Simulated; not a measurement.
# Effective band structure of MgPb₂WO₆

MgPb₂WO₆, cubic, space group Fm3̄m (No. 225); a = 8.085 Å. Its primitive cell is twice as large as that of a simpler lattice with five atoms a cell, if the elements that take turns on its sites are counted as one. Left: every level that holds over 1.5 % of a small-cell state at that k, drawn alike. Right: the same levels with an area in proportion to that share. Calculated with the r²SCAN functional (a plane-wave cutoff of 500 eV and 6 × 6 × 6 k-points). Zero is the highest filled state on the path. Labels are those of the small cell's zone, taken as ideal.

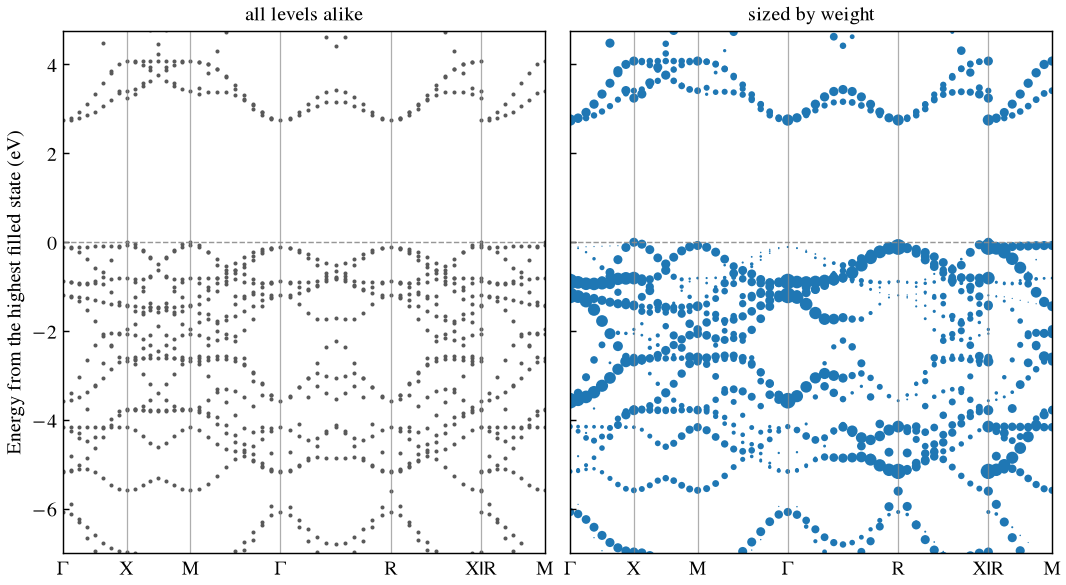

Levels that hold at least 0.8 of a state, those at one energy counted together, carry 65 % of the filled weight down to −5.0 eV, fragments under one half 14 %. The small cell's filled bands are therefore still easy to follow. Deeper bands aren't counted, and may be mixed less or more. The gap on this path is 2.75 eV.

**Why are some of the bands faint?** The true cell is two times as large, so two wave vectors of the small cell fold onto one, and the order mixes their states. A state's shares over them add up to one. A state that is faint here has its weight at the others. Shares near one half mark states that the order mixes from the two.

Gaps from this functional are too small as a rule. At this cell the functional itself gives a pressure of −8 GPa. Spin–orbit coupling is left out. It splits the 6p states of Pb by over 1 eV, so the real states there look different. The run says nothing on whether this crystal structure is the stable one.

The run (SCF, states at listed k-points, bands and DOS, r2SCAN, MgPb2WO6, 10 atoms, k-mesh 6×6×6, cutoff 500 eV, dense mesh 8×8×8) took 44 s on 2 threads of Arm Neoverse V1, shared host.
